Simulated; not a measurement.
# HfTi3N4: what a guessed cell relaxes into

The task: take a trial cell of HfTi3N4 to zero force and stress.

Computed with an electronic-structure code (DFT PBE, scalar-relativistic, plane waves, PAW, unless a step's input says otherwise).

2 further runs of the same task are left out: 1 that didn't finish, 1 set aside as unsound or not needed.

## Step 1: Starting point

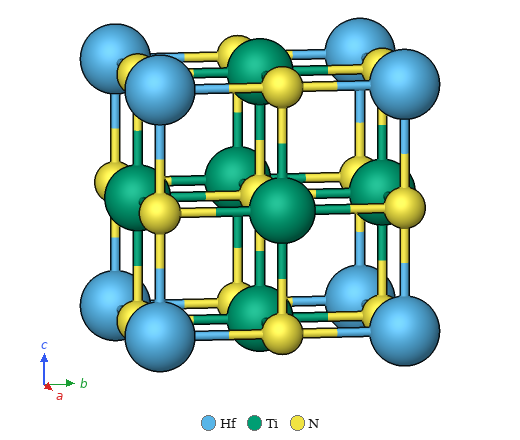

Start, viewed slightly off an axis; hafnium blue, titanium teal, nitrogen yellow. Atoms on the faces are drawn again on the opposite ones.

Structure file:

```
CELL_PARAMETERS angstrom
4.69622 0.00000 0.00000
0.00000 4.69622 0.00000
0.00000 0.00000 4.69622
ATOMIC_POSITIONS crystal
Hf 0.00000 0.00000 0.00000
Ti 0.50000 0.00000 0.50000
Ti 0.00000 0.50000 0.50000
Ti 0.50000 0.50000 0.00000
N 0.50000 0.50000 0.50000
N 0.00000 0.50000 0.00000
N 0.50000 0.00000 0.00000
N 0.00000 0.00000 0.50000
```

The start is an ordering of an alloy on its end members' structure types: elements ordered on the sites of the TiN type, Ti/Hf on Ti (Pm-3m, No. 221).

## Step 2: A first look at the guess

File input.yaml:

```yaml
crystal:
  lattice:
    - [4.69621649, 0.0, 0.0]
    - [0.0, 4.69621649, 0.0]
    - [0.0, 0.0, 4.69621649]
  atoms:
    - { symbol: Hf, position: [0.0, 0.0, 0.0] }
    - { symbol: Ti, position: [0.5, 0.0, 0.5], spin: 1.0 }
    - { symbol: Ti, position: [0.0, 0.5, 0.5], spin: 1.0 }
    - { symbol: Ti, position: [0.5, 0.5, 0.0], spin: 1.0 }
    - { symbol: "N", position: [0.5, 0.5, 0.5] }
    - { symbol: "N", position: [0.0, 0.5, 0.0] }
    - { symbol: "N", position: [0.5, 0.0, 0.0] }
    - { symbol: "N", position: [0.0, 0.0, 0.5] }
basis:
  ecutwfc: 420
kpoints:
  mp_grid: { grid: [4, 4, 4] }
hamiltonian:
  xc: pbe
scf:
  occupations: { method: gaussian, width: 0.1 }
  lower_state_search: "off"
output:
  forces: true
  stress: true
  eigenvalues: true
  populations: true
magnetization:
  spin_polarized: true
```

Command:

```console
$ dft run input.yaml --threads 1 --pin off --max-ram 2560MiB --backend cpu --events-out ev --progress --plain --runs-dir out
```

What it wrote, shortened:

```text
Warning: RAYON_NUM_THREADS=1 ignored (pool sized by the plan → 1); use --threads N
[...]
Pseudopotentials: kind: paw
Pseudopotential: Hf, paw, valence charge 26, recommended cutoff 420 eV (normal), Hf.paw
Pseudopotential: Ti, paw, valence charge 12, recommended cutoff 420 eV (normal), Ti.paw
Pseudopotential: N, paw, valence charge 5, recommended cutoff 420 eV (normal), N.paw
Functional definition: PBE
[...]
Crystal: 8 atoms, lattice volume = 103.572 Å³
Basis set: ecut = 420 eV, 2007 PW (Γ), exchange–correlation on 64×64×64 points (8 copies of the dense FFT grid, shifted against one another)
Bands: 51, of which v1, the nominal top of the filled ones, is band 41 counted from 1 (40 counted from 0)
Symmetry: 48 space group operations
Space group: Pm-3m (ITA 221), of the structure as read, at distance tolerance 4.7e-5 Å
[...]
WARN: the starting moments were not kept: the SCF closed with an absolute magnetisation of 2.7e-5 μB, where they sum to 3 μB in size (3 sites). That is at most 0.1 of that sum. Measured as dr2_m measures the in/out step, that magnetisation stands 4.9e-11 eV from none, at or under the [...]
  atom   4  Ti     0.00000000    -0.00000000     0.00000000
  atom   5  N      0.00000000    -0.00000000    -0.00000000
  atom   6  N      0.00000000    -0.00000000     0.00000000
  atom   7  N      0.00000000    -0.00000000     0.00000000
  atom   8  N      0.00000000     0.00000000    -0.00000000
[...]
--- Stress (GPa, compression-positive) ---
      -38.133960      -0.000000       0.000000
       -0.000000     -38.133960       0.000000
        0.000000       0.000000     -38.133960
  P = ⅓ Tr σ = -38.1340 GPa (-381.340 kbar)
--- Band table (eV; the first three rows and the last of 20) ---
[...]
--- Löwdin populations: 8 sites ---
  site symbol       q [e]    m [muB]
     0     Hf     25.1387    -0.0000
     1     Ti     11.0305     0.0000
     2     Ti     11.0305     0.0000
     3     Ti     11.0305     0.0000
     4      N      5.9057    -0.0000
     5      N      5.8532     0.0000
     6      N      5.8532     0.0000
     7      N      5.8532     0.0000
  spilling = 0.003714 (of n_electrons = 82.000000)
```

It took 17 s on 1 thread of Arm Neoverse V1, shared host; peak memory 0.43 GiB.

Per atom:

| atom | Löwdin electrons |
| --- | --- |
| Hf1 | 25.14 |
| Ti2 | 11.03 |
| Ti3 | 11.03 |
| Ti4 | 11.03 |
| N5 | 5.91 |
| N6 | 5.85 |
| N7 | 5.85 |
| N8 | 5.85 |

The Löwdin counts miss 0.30 of the 82 electrons, which the atomic orbitals do not span, so they are no charges.

Read-out: pressure -38.1 GPa, largest force 0.00 eV/Å, gap on this mesh none (metal). A guess like this is first relaxed loosely on the coarse mesh.

(Part 1 of 3 ends here.)
